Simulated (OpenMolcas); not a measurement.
# Te³⁺: multiconfigurational calculation

Te³⁺. Computed at this level: state-averaged SS-RASPT2, IPEA shift 0.25, sigma2 shift 0.3 hartree, closed shells 4d correlated, active space 3 electrons in the shells 5s 5p 5d; RAS3 5d with at most 2 electrons, basis ANO-R2, X2C scalar Hamiltonian, spin-orbit coupling by RASSI with atomic mean-field integrals (OpenMolcas).

Input file:
```
&GATEWAY
Coord
1

Te 0.0 0.0 0.0
Basis=ANO-R2
Group=XYZ
NoMove
AngMom=0.0 0.0 0.0
AMFI
&SEWARD
&RASSCF
FileOrb=start.orb
Symmetry=2
Spin=4
nActEl=3 0 0
Inactive=14 9
Ras2=1 3
CIRoot=1 1 1
SDav=1
CIMx=300
Iter=120 100
PrWF=0.3
OrbListing=Nothing
MaxOrb=0
Atom
>>> COPY $Project.JobIph JOBPRE
&RASSCF
FileOrb=start.orb
Symmetry=2
Spin=4
nActEl=3 0 2
Inactive=14 9
Ras2=1 3
Ras3=5 0
CIRoot=1 1 1
SDav=46
CIMx=300
Iter=120 100
PrWF=0.3
OrbListing=Nothing
MaxOrb=0
Thrs=2.0e-7 1.0e-1 5.0e-4
Atom
>>> COPY $Project.JobIph JOB001
&RASSCF
FileOrb=start.orb
Symmetry=2
Spin=2
nActEl=3 0 2
Inactive=14 9
Ras2=1 3
Ras3=5 0
CIRoot=11 11 1
SDav=116
CIMx=300
Iter=120 100
PrWF=0.3
OrbListing=Nothing
MaxOrb=0
Thrs=2.0e-7 1.0e-1 5.0e-4
Atom
>>> COPY $Project.JobIph JOB002
&RASSCF
FileOrb=start.orb
Symmetry=1
Spin=4
nActEl=3 0 2
Inactive=14 9
Ras2=1 3
Ras3=5 0
CIRoot=3 3 1
SDav=28
CIMx=300
Iter=120 100
PrWF=0.3
OrbListing=Nothing
MaxOrb=0
Thrs=2.0e-7 1.0e-1 5.0e-4
Atom
>>> COPY $Project.JobIph JOB003
&RASSCF
FileOrb=start.orb
Symmetry=1
Spin=2
nActEl=3 0 2
Inactive=14 9
Ras2=1 3
Ras3=5 0
CIRoot=9 9 1
SDav=84
CIMx=300
Iter=120 100
PrWF=0.3
OrbListing=Nothing
MaxOrb=0
Thrs=2.0e-7 1.0e-1 5.0e-4
Atom
>>> COPY $Project.JobIph JOB004
&RASSI
NrOfJobIphs=4 1 11 3 9
1
1 2 3 4 5 6 7 8 9 10 11
1 2 3
1 2 3 4 5 6 7 8 9
IphNames
JOB001
JOB002
JOB003
JOB004
EJob
SpinOrbit
DIPRint=1.0
SOCoupling=1000.0
Subsets=2
MEES
Property=10
'ANGMOM' 1 'ANGMOM' 2 'ANGMOM' 3 'MLTPL  1' 1 'MLTPL  1' 2 'MLTPL  1' 3
'AMFI' 1 'AMFI' 2 'AMFI' 3 'MLTPL  2' 6
SOProperty=3
'ANGMOM' 1 'ANGMOM' 2 'ANGMOM' 3
>>> COPY JOB001 $Project.JobIph
&CASPT2
Multistate=1 1
Frozen=9 9
IPEA=0.25
Sig2=0.3
MaxIter=60
WThr=0.0 0.3 0.05
PrWF=0.5
NoMix
>>> COPY JOB002 $Project.JobIph
&CASPT2
Multistate=11 1 2 3 4 5 6 7 8 9 10 11
Frozen=9 9
IPEA=0.25
Sig2=0.3
MaxIter=60
WThr=0.0 0.3 0.05
PrWF=0.5
NoMix
>>> COPY JOB003 $Project.JobIph
&CASPT2
Multistate=3 1 2 3
Frozen=9 9
IPEA=0.25
Sig2=0.3
MaxIter=60
WThr=0.0 0.3 0.05
PrWF=0.5
NoMix
>>> COPY JOB004 $Project.JobIph
&CASPT2
Multistate=9 1 2 3 4 5 6 7 8 9
Frozen=9 9
IPEA=0.25
Sig2=0.3
MaxIter=60
WThr=0.0 0.3 0.05
PrWF=0.5
NoMix
```

The file start.orb holds starting orbitals from an earlier step. A driver script formed the levels outside the program, from RASSI's spin-orbit matrix and the CASPT2 energies (for multi-state variants, the effective Hamiltonian), averaged over the components of each term or state. The log and the time are those of the CASPT2 step.

Output (extracts):
```
--- CASPT2 ---
Orbital specifications:
      -----------------------

      Symmetry species                           1   2
                                                ag  au
      Frozen orbitals                            9   9
      Inactive orbitals                          5   0
      Active orbitals                            6   3
      Secondary orbitals                        16  20
      Deleted orbitals                           0   0
      Number of basis functions                 36  32
Type of calculation                        SS-CASPT2
      Fock operator                              state-specific
      IPEA shift                                 0.25
      Real shift                                 0.00
      Imaginary shift                            0.00
      Sigma^2 regularizer                        0.30
      The input orbitals will be transformed to quasi-canonical
Reference energy:       -6788.2378363115
      E2 (Non-variational):      -0.4468716545
      Shift correction:          -0.0000000024
      E2 (Variational):          -0.4468716569
      Total energy:           -6788.6847079684
      Residual norm:              0.0000007284
      Reference weight:           0.93993
      Contributions to the CASPT2 correlation energy
      Active & Virtual Only:         -0.0030676979
      One Inactive Excited:          -0.1064416789
      Two Inactive Excited:          -0.3373622777
::    CASPT2 Root  1     Total energy:  -6788.68470797
--- CASPT2 ---
Orbital specifications:
      -----------------------

      Symmetry species                           1   2
                                                ag  au
      Frozen orbitals                            9   9
      Inactive orbitals                          5   0
      Active orbitals                            6   3
      Secondary orbitals                        16  20
      Deleted orbitals                           0   0
      Number of basis functions                 36  32
Type of calculation                        MS-CASPT2
      Fock operator                              state-specific
      IPEA shift                                 0.25
      Real shift                                 0.00
      Imaginary shift                            0.00
      Sigma^2 regularizer                        0.30
      The input orbitals will be transformed to quasi-canonical
Reference energy:       -6789.0256413020
      E2 (Non-variational):      -0.4483795669
      Shift correction:          -0.0000001673
      E2 (Variational):          -0.4483797342
      Total energy:           -6789.4740210362
      Residual norm:              0.0000005029
      Reference weight:           0.94226
      Contributions to the CASPT2 correlation energy
      Active & Virtual Only:         -0.0081762133
      One Inactive Excited:          -0.1026928202
      Two Inactive Excited:          -0.3375105334
Reference energy:       -6789.0256413020
      E2 (Non-variational):      -0.4484029379
      Shift correction:          -0.0000001777
      E2 (Variational):          -0.4484031156
      Total energy:           -6789.4740444176
      Residual norm:              0.0000005043
      Reference weight:           0.94224
      Contributions to the CASPT2 correlation energy
      Active & Virtual Only:         -0.0081989443
      One Inactive Excited:          -0.1026934608
      Two Inactive Excited:          -0.3375105329
::    CASPT2 Root  1     Total energy:  -6789.47402104
::    CASPT2 Root  2     Total energy:  -6789.47404442
::    CASPT2 Root  3     Total energy:  -6789.47404391
::    CASPT2 Root  4     Total energy:  -6788.68488446
::    CASPT2 Root  5     Total energy:  -6788.68487594
::    CASPT2 Root  6     Total energy:  -6788.68500558
::    CASPT2 Root  7     Total energy:  -6788.68484535
::    CASPT2 Root  8     Total energy:  -6788.68483829
::    CASPT2 Root  9     Total energy:  -6788.60737709
::    CASPT2 Root 10     Total energy:  -6788.60735361
::    CASPT2 Root 11     Total energy:  -6788.60737652
::    MS-CASPT2 Root  1     Total energy:  -6789.47489158
::    MS-CASPT2 Root  2     Total energy:  -6789.47489025
::    MS-CASPT2 Root  3     Total energy:  -6789.47486796
::    MS-CASPT2 Root  4     Total energy:  -6788.68510028
::    MS-CASPT2 Root  5     Total energy:  -6788.68494237
::    MS-CASPT2 Root  6     Total energy:  -6788.68483235
::    MS-CASPT2 Root  7     Total energy:  -6788.68480974
::    MS-CASPT2 Root  8     Total energy:  -6788.68476488
::    MS-CASPT2 Root  9     Total energy:  -6788.60652977
::    MS-CASPT2 Root 10     Total energy:  -6788.60652949
::    MS-CASPT2 Root 11     Total energy:  -6788.60650754
--- CASPT2 ---
Orbital specifications:
      -----------------------

      Symmetry species                           1   2
                                                ag  au
      Frozen orbitals                            9   9
      Inactive orbitals                          5   0
      Active orbitals                            6   3
      Secondary orbitals                        16  20
      Deleted orbitals                           0   0
      Number of basis functions                 36  32
Type of calculation                        MS-CASPT2
      Fock operator                              state-specific
      IPEA shift                                 0.25
      Real shift                                 0.00
      Imaginary shift                            0.00
      Sigma^2 regularizer                        0.30
      The input orbitals will be transformed to quasi-canonical
Reference energy:       -6788.7377512116
      E2 (Non-variational):      -0.4207296796
      Shift correction:           0.0000000161
      E2 (Variational):          -0.4207296635
      Total energy:           -6789.1584808751
      Residual norm:              0.0000005872
      Reference weight:           0.94776
      Contributions to the CASPT2 correlation energy
      Active & Virtual Only:         -0.0027430038
      One Inactive Excited:          -0.0806241878
      Two Inactive Excited:          -0.3373624881
Reference energy:       -6788.7377512116
      E2 (Non-variational):      -0.4207464042
      Shift correction:           0.0000000161
      E2 (Variational):          -0.4207463880
      Total energy:           -6789.1584975996
      Residual norm:              0.0000005872
      Reference weight:           0.94775
      Contributions to the CASPT2 correlation energy
      Active & Virtual Only:         -0.0027430032
      One Inactive Excited:          -0.0806409147
      Two Inactive Excited:          -0.3373624863
::    CASPT2 Root  1     Total energy:  -6789.15848088
::    CASPT2 Root  2     Total energy:  -6789.15849760
::    CASPT2 Root  3     Total energy:  -6789.15848260
::    MS-CASPT2 Root  1     Total energy:  -6789.15849760
::    MS-CASPT2 Root  2     Total energy:  -6789.15848260
::    MS-CASPT2 Root  3     Total energy:  -6789.15848088
--- CASPT2 ---
Orbital specifications:
      -----------------------

      Symmetry species                           1   2
                                                ag  au
      Frozen orbitals                            9   9
      Inactive orbitals                          5   0
      Active orbitals                            6   3
      Secondary orbitals                        16  20
      Deleted orbitals                           0   0
      Number of basis functions                 36  32
Type of calculation                        MS-CASPT2
      Fock operator                              state-specific
      IPEA shift                                 0.25
      Real shift                                 0.00
      Imaginary shift                            0.00
      Sigma^2 regularizer                        0.30
      The input orbitals will be transformed to quasi-canonical
Reference energy:       -6788.6399421040
      E2 (Non-variational):      -0.4362060076
      Shift correction:          -0.0000013477
      E2 (Variational):          -0.4362073554
      Total energy:           -6789.0761494594
      Residual norm:              0.0000000693
      Reference weight:           0.94136
      Contributions to the CASPT2 correlation energy
      Active & Virtual Only:         -0.0103421122
      One Inactive Excited:          -0.0888446868
      Two Inactive Excited:          -0.3370192086
Reference energy:       -6788.6399421040
      E2 (Non-variational):      -0.4361846895
      Shift correction:          -0.0000014864
      E2 (Variational):          -0.4361861759
      Total energy:           -6789.0761282800
      Residual norm:              0.0000000682
      Reference weight:           0.94137
      Contributions to the CASPT2 correlation energy
      Active & Virtual Only:         -0.0103425320
      One Inactive Excited:          -0.0888230096
      Two Inactive Excited:          -0.3370191479
::    CASPT2 Root  1     Total energy:  -6789.07614946
::    CASPT2 Root  2     Total energy:  -6789.07612828
::    CASPT2 Root  3     Total energy:  -6789.07610617
::    CASPT2 Root  4     Total energy:  -6789.07612624
::    CASPT2 Root  5     Total energy:  -6789.07613507
::    CASPT2 Root  6     Total energy:  -6788.98231542
::    CASPT2 Root  7     Total energy:  -6788.97410396
::    CASPT2 Root  8     Total energy:  -6788.97409333
::    CASPT2 Root  9     Total energy:  -6788.97408394
::    MS-CASPT2 Root  1     Total energy:  -6789.07638477
::    MS-CASPT2 Root  2     Total energy:  -6789.07632915
::    MS-CASPT2 Root  3     Total energy:  -6789.07618477
::    MS-CASPT2 Root  4     Total energy:  -6789.07597593
::    MS-CASPT2 Root  5     Total energy:  -6789.07578600
::    MS-CASPT2 Root  6     Total energy:  -6788.98230014
::    MS-CASPT2 Root  7     Total energy:  -6788.97410393
::    MS-CASPT2 Root  8     Total energy:  -6788.97409325
::    MS-CASPT2 Root  9     Total energy:  -6788.97408393
```

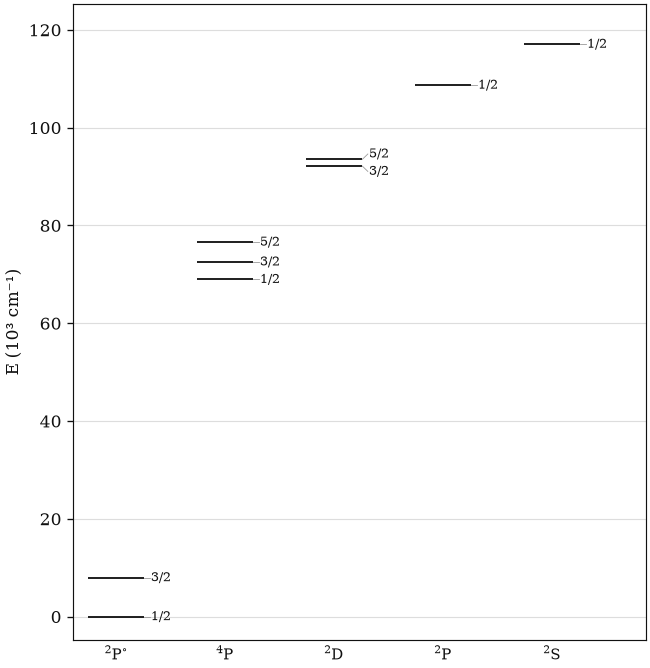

Figure 1. Level diagram of Te IV (Te³⁺). The lowest level is 5s² 5p ²P°₁/₂. The first excited level, 5s² 5p ²P°₃/₂, lies at 7,970 cm⁻¹. Among those computed, the lowest level of opposite parity, 5s 5p² ⁴P₁/₂, is at 69,000 cm⁻¹. The leading LS term holds 91 % of a level on average, 100 % of the ground level. The ground level has g = 0.666. Spin-orbit coupling puts the ground level 5,320 cm⁻¹ below the lowest spin-free term.

| Configuration | Level | E (cm⁻¹) | Landé g |
| --- | --- | --- | --- |
| 5s² 5p | ²P°₁/₂ | 0 | 0.666 |
| 5s² 5p | ²P°₃/₂ | 7,966 | 1.334 |
| 5s 5p² | ⁴P₁/₂ | 68,960 | 2.653 |
| 5s 5p² | ⁴P₃/₂ | 72,530 | 1.730 |
| 5s 5p² | ⁴P₅/₂ | 76,580 | 1.583 |
| 5s 5p² | ²D₃/₂ | 92,140 | 0.812 |
| 5s 5p² | ²D₅/₂ | 93,540 | 1.219 |
| 5s 5p² | ²P₁/₂ | 108,700 | 1.147 |
| 5s 5p² | ²S₁/₂ | 117,100 | 1.539 |

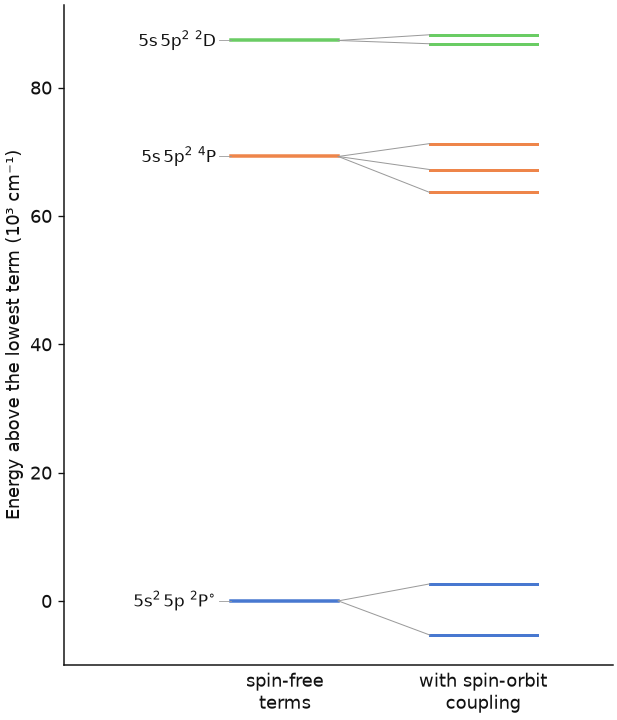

Figure 2. Terms of Te³⁺ (tellurium, Z = 52) without and with spin-orbit coupling; the J values are left off. 5s² 5p ²P° (at 0) splits over 7,970 cm⁻¹ into J = 1/2, 3/2 from the bottom up (normal); 5s 5p² ⁴P (at 69,300 cm⁻¹) splits over 7,610 cm⁻¹ into J = 1/2, 3/2, 5/2 from the bottom up (normal); 5s 5p² ²D (at 87,300 cm⁻¹) splits over 1,400 cm⁻¹ into J = 3/2, 5/2 from the bottom up (normal). The ground level lies 5,320 cm⁻¹ below the lowest term.

Results in brief:

```
                                 quantity                                        value
                                  outcome                                    converged
                             lowest level                                5s² 5p ²P°₁/₂
                      first excited level  5s² 5p ²P°₃/₂, 7,966 cm⁻¹ (measured: 9,223)
      energy of the lowest spin-free term                          −6789.47404 hartree
    energy of the lowest spin-orbit level                          −6789.49826 hartree
                CASPT2 correlation energy                              −0.4484 hartree
largest spread among components of a term                                    36.7 cm⁻¹
                  lowest reference weight                                        0.931
                                 hardware                    1 CPU thread, shared host
                                wall time                                         16 s
```

Remarks:

The run is of multi-state type; this report uses its single-state energies. Caveats: extra active shells serve correlation only, their own levels not computed; only configurations of the active space are included.

Time and hardware: the OpenMolcas run behind this needed 16 s (wall time) on one thread (processor not recorded).
